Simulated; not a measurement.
# Counting the atoms in a cell of ZnIn₂Te₄

ZnIn₂Te₄ (space group I4̄, No. 82); a = 6.031 Å and c = 12.157 Å. Cell and atoms were relaxed with LDA.

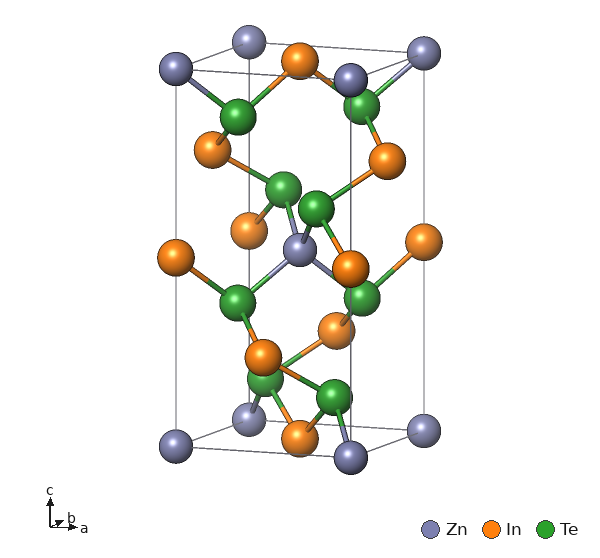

An atom on a face belongs half to this cell, one on an edge a quarter and one at a corner an eighth, since the neighbouring cells share it. That gives:

| element | place | drawn | share of each | atoms |
| --- | --- | --- | --- | --- |
| Zn | at a corner | 8 | 1/8 | 1 |
| Zn | inside | 1 | 1 | 1 |
| In | on an edge | 4 | 1/4 | 1 |
| In | on a face | 6 | 1/2 | 3 |
| Te | inside | 8 | 1 | 8 |

So the cell holds 2 Zn, 4 In and 8 Te, which is two formula units of ZnIn₂Te₄.

Its volume is 442.15 Å³ and the atoms in it weigh 1610.83 u, so the density is 1610.83 × 1.6605 / 442.15 = 6.05 g/cm³.

The run says nothing on whether this crystal structure is the stable one.

Cost of the run (cell relaxation, LDA, ZnIn2Te4, 7 atoms, k-mesh 6×6×6, cutoff 420 eV): 3.5 min of wall time on 1 thread of Intel Xeon Platinum 8259CL at 2.50GHz (Skylake/Cascade Lake), shared host.
